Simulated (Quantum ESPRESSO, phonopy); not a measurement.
# LiBr (Fm-3m): a volume series of phonon spectra, part 8 of 8

Wanted: mode Grüneisen parameters of LiBr and a free-energy fit over volumes.

Experimental results on record:
- volume expansion coefficient 149.4 1e-6/K and heat capacity C_P per formula unit 48.9 J/mol/K near room temperature (given in “High-Throughput Prediction of Finite-Temperature Properties using the Quasi-Harmonic Approximation”, 2016, arXiv:1603.06924)
- volume expansion coefficient 146.7 1e-6/K near room temperature (given in “Descriptors for thermal expansion in solids”, 2017, arXiv:1701.03966)

Quantum ESPRESSO 7.5; DFT LDA, scalar-relativistic, plane waves, GBRV ultrasoft pseudopotentials.

So far. Step 28 (Lattice dynamics at this volume, V/V0 1.085): The time given is that of the 2 pw.x runs on displaced cells behind this step.

## (29) Mode Grüneisen parameters

This step: DFT LDA, scalar-relativistic, plane waves, GBRV ultrasoft pseudopotentials (phonopy 4.10.0).

Numbers from this step:

```
share of modes with a negative Grüneisen parameter : 0
```

Mean Grüneisen, by row:

| T (K) | heat-capacity-weighted mean | root mean square |
| --- | --- | --- |
| 50 | 1.614 | 1.707 |
| 100 | 1.793 | 1.908 |
| 200 | 1.854 | 1.972 |
| 300 | 1.861 | 1.979 |
| 500 | 1.863 | 1.982 |
| 800 | 1.864 | 1.983 |

Table of mean mode Grueneisen parameter by wavenumber:

| wavenumber (cm⁻¹) | mean mode Grueneisen parameter |
| --- | --- |
| 6 | - |
| 31 | 1.42 |
| 56 | 1.5 |
| 94 | 1.34 |
| 119 | 1.38 |
| 144 | - |
| 169 | - |
| 206 | 2.83 |
| 231 | 2.41 |
| 256 | 1.88 |
| 281 | 1.65 |
| 319 | 1.25 |
| 344 | 1.09 |
| 369 | 0.998 |

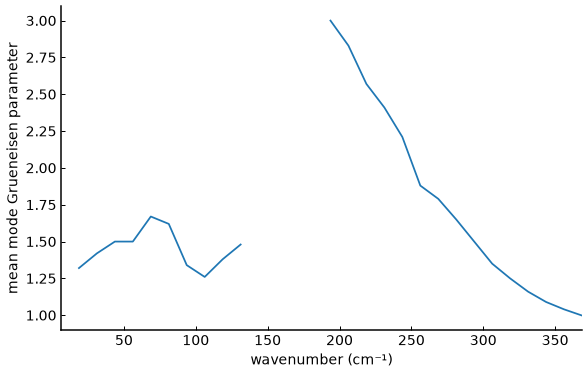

Mean mode Grueneisen parameter, plotted against wavenumber.

Volume series, by row:

| V/V0 | V (Å³/atom) | pressure (GPa) | E - E0 (meV/atom) | gap (eV) | zero-point energy (meV/atom) | lowest on the path (cm⁻¹) | highest at Gamma without the LO-TO term (cm⁻¹) |
| --- | --- | --- | --- | --- | --- | --- | --- |
| 0.98 | 18.34 | 0.701 | 0.903 | 5.254 | 32.45 | 0 | 209.6 |
| 1 | 18.72 | -0.006 | 0 | 5.147 | 31.23 | 0 | 197.1 |
| 1.02 | 19.09 | -0.64 | 0.713 | 5.045 | 30.04 | 0 | 184.8 |
| 1.04 | 19.46 | -1.209 | 2.833 | 4.948 | 28.91 | 0 | 172.8 |
| 1.06 | 19.84 | -1.719 | 6.2 | 4.857 | 27.77 | 0 | 160.6 |
| 1.085 | 20.31 | -2.284 | 11.98 | 4.75 | 26.48 | 0 | 145.7 |

Table of optical frequency at Gamma without the LO-TO term, mode 4 by V/V0:

| V/V0 | optical frequency at Gamma without the LO-TO term, mode 4 (cm⁻¹) |
| --- | --- |
| 0.9800 | 210 |
| 1.0000 | 197 |
| 1.0200 | 185 |
| 1.0400 | 173 |
| 1.0600 | 161 |
| 1.0850 | 146 |

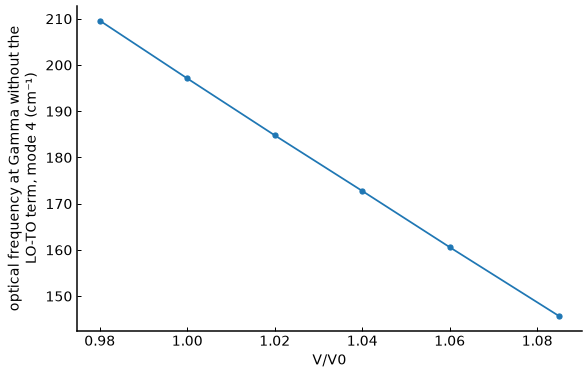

Optical frequency at Gamma without the LO-TO term, mode 4 against V/V0.

Grüneisen at points, by row:

| point | branch | frequency (cm⁻¹) | mode Grüneisen parameter |
| --- | --- | --- | --- |
| Γ | 4 | 197.1 | 3.15 |
| Γ | 6 | 347.1 | 1.04 |
| X | 1 | 78 | 0.61 |
| X | 3 | 114.7 | 0.57 |
| X | 4 | 206.4 | 3.05 |
| X | 6 | 222.7 | 2.77 |
| U | 1 | 78 | 1.4 |
| U | 2 | 104.8 | 1.42 |
| U | 3 | 106.2 | 0.72 |
| U | 4 | 201 | 3.03 |
| U | 5 | 236.9 | 2.41 |
| U | 6 | 259.1 | 1.89 |
| K | 1 | 78 | 1.4 |
| K | 2 | 104.8 | 1.42 |
| K | 3 | 106.2 | 0.72 |
| K | 4 | 201 | 3.03 |
| K | 5 | 236.9 | 2.41 |
| K | 6 | 259.1 | 1.89 |
| L | 1 | 76.8 | 2.44 |
| L | 3 | 131.1 | 1.51 |
| L | 4 | 216 | 2.43 |
| L | 6 | 374.9 | 0.97 |
| W | 1 | 96.5 | 1.92 |
| W | 2 | 98.7 | 0.72 |
| W | 4 | 231.4 | 2.2 |
| W | 5 | 233.3 | 2.46 |

## (30) Quasi-harmonic fit by phonopy

This step gave:

| Quantity | Value |
| --- | --- |
| volume expansion coefficient at 300 K | 150.3 1e-6/K |
| isothermal bulk modulus at 300 K | 26.72 GPa |
| C_P at 300 K | 25.74 J/mol-atom/K |
| Grüneisen parameter at 300 K | 2.007 |

Energy (each curve on its own zero) against volume; values in meV/atom:

| volume (Å³/atom) | static | F at 0 K | F at 300 K | F at 600 K |
| --- | --- | --- | --- | --- |
| 18.342 | 0.9 | 3.88 | 8.79 | 16.0 |
| 18.716 | 0 | 1.75 | 4.82 | 9.23 |
| 19.090 | 0.71 | 1.27 | 2.43 | 4.03 |
| 19.465 | 2.83 | 2.26 | 1.47 | 0.26 |
| 19.839 | 6.2 | 4.49 | 1.63 | -2.54 |
| 20.307 | 12.0 | 8.98 | 3.5 | -4.32 |

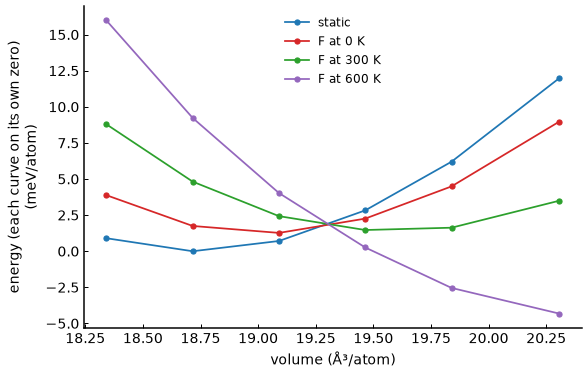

Energy (each curve on its own zero) against volume.

Phonopy-qha, vinet fit of F(V) at each temperature; no electronic free energy. Qha vinet, by row:

| T (K) | fitted volume (Å³/atom) | alpha_V (1e-6/K) | B_T (GPa) | C_P (J/mol-atom/K) | Grueneisen |
| --- | --- | --- | --- | --- | --- |
| 75 | 19.06 | 62.9 | 31.74 | 13.05 | 1.761 |
| 100 | 19.1 | 83.19 | 31.3 | 16.49 | 1.841 |
| 125 | 19.14 | 98.52 | 30.79 | 18.96 | 1.888 |
| 150 | 19.19 | 110.1 | 30.25 | 20.75 | 1.917 |
| 175 | 19.25 | 119.2 | 29.69 | 22.07 | 1.937 |
| 200 | 19.31 | 126.8 | 29.11 | 23.09 | 1.953 |
| 225 | 19.37 | 133.4 | 28.53 | 23.92 | 1.967 |
| 250 | 19.43 | 139.3 | 27.93 | 24.61 | 1.981 |
| 275 | 19.5 | 144.9 | 27.33 | 25.2 | 1.994 |
| 300 | 19.58 | 150.3 | 26.72 | 25.74 | 2.007 |
| 325 | 19.65 | 155.6 | 26.1 | 26.24 | 2.02 |
| 350 | 19.73 | 160.9 | 25.48 | 26.72 | 2.033 |
| 375 | 19.81 | 166.4 | 24.85 | 27.18 | 2.047 |
| 400 | 19.89 | 172 | 24.21 | 27.65 | 2.061 |
| 425 | 19.98 | 177.8 | 23.57 | 28.12 | 2.076 |
| 450 | 20.07 | 183.9 | 22.93 | 28.6 | 2.09 |

Table of volume expansion coefficient, phonopy-qha, Vinet by temperature:

| temperature (K) | volume expansion coefficient, phonopy-qha, Vinet (1e-6/K) |
| --- | --- |
| 75 | 62.9 |
| 100 | 83.2 |
| 125 | 98.5 |
| 150 | 110 |
| 175 | 119 |
| 200 | 127 |
| 225 | 133 |
| 250 | 139 |
| 275 | 145 |
| 300 | 150 |
| 325 | 156 |
| 350 | 161 |
| 375 | 166 |
| 400 | 172 |
| 425 | 178 |
| 450 | 184 |

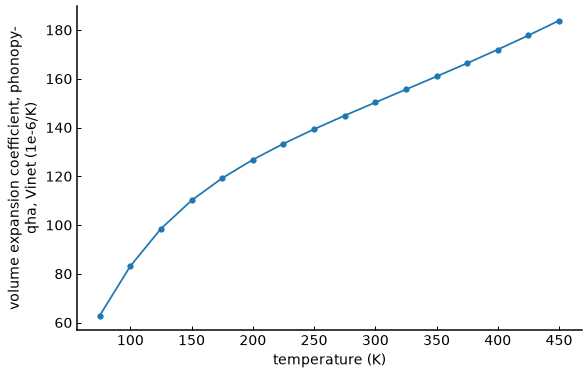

Volume expansion coefficient, phonopy-qha, Vinet, plotted against temperature.

The fit gives a volume expansion of 150 × 10⁻⁶/K at 300 K.

## (31) Outcome

```json
{
 "volume expansion coefficient at 300 K": "150.3 1e-6/K",
 "isothermal bulk modulus at 300 K": "26.72 GPa",
 "C_P at 300 K": "25.74 J/mol-atom/K",
 "Grüneisen parameter at 300 K": "2.007",
 "mean mode Grüneisen parameter at 300 K": "1.86"
}
```

Near room temperature LiBr expands by 150 × 10⁻⁶/K in volume by LDA, with C_P = 25.7 J/(mol K) per mole of atoms and B_T = 26.7 GPa. The q-mesh is coarse, and the expansion can converge slowly with it. The table stops at 450 K because beyond it the fitted volume comes within 1 % of the largest computed cell, where the fit loses its support. C_P at room temperature is 103 % of the classical 3R an atom. A measured volume expansion coefficient near room temperature is 149.4 1e-6/K (arXiv:1603.06924); the calculated 150 1e-6/K differs by +1 %. A measured heat capacity per formula unit near room temperature is 48.9 J/mol/K (arXiv:1603.06924); the calculated 51.5 J/mol/K differs by +5 %. The heat-capacity-weighted Grüneisen parameter goes from 1.61 at 50 K to 1.86 at 800 K. Weighting γ by the density of states and each mode's heat capacity at 300 K, modes below 130 cm⁻¹ give about 42 % of the sum of γC that drives the expansion, those up to 250 cm⁻¹ 48 % and the rest 10 %. Among the labelled points γ is largest for branch 4 at Γ (197 cm⁻¹, 3.1) and smallest for branch 3 at X (115 cm⁻¹, 0.57). The supercell is small: only its own wavevectors are exact, and branches between them are interpolated and can be misplaced.

Measured cost of this study's runs, whether or not they are used above (LDA, LiBr, cutoff 45 Ry), on shared hosts:

| program | run | atoms | k-mesh | supercell | hardware | runs | wall time |
| --- | --- | --- | --- | --- | --- | --- | --- |
| Quantum ESPRESSO's pw.x | SCF | 2 | 6×6×6 | – | 8 MPI ranks of Arm Neoverse V2 | 1 | 1.2 s |
| Quantum ESPRESSO's pw.x | cell relaxation | 2 | 8×8×8 | – | 8 MPI ranks of Arm Neoverse V2 | 1 | 6.4 s |
| Quantum ESPRESSO's pw.x | SCF | 2 | 8×8×8 | – | 8 MPI ranks of Arm Neoverse V2 | 6 | 1.6 to 1.7 s each |
| Quantum ESPRESSO's ph.x | phonons by linear response | 2 | 8×8×8 | – | 8 MPI ranks of Arm Neoverse V2 | 6 | 15 to 16 s each |
| Quantum ESPRESSO's pw.x | SCF | 16 in the unit cell | 3×3×3 | 2×2×2 | 4 MPI ranks of Arm Neoverse V2 | 7 | 26 to 29 s each |

Each time is that of one step. Some steps read the files of earlier runs, which need not all be listed here.

[Logs are printed without paths, hosts, clocks, repeated set-up lines and the standing remarks that a program may print on its own settings, such as how far it seeks lower states.]

[Hosts, paths, dates, database ids (printed as entryN), source tags and the programs' standing remarks are cut or masked in the printed files.]

[A step with changed settings may run another functional than the one named; its input shows which.]

[Of the runs on displaced cells, only some may be shown.]
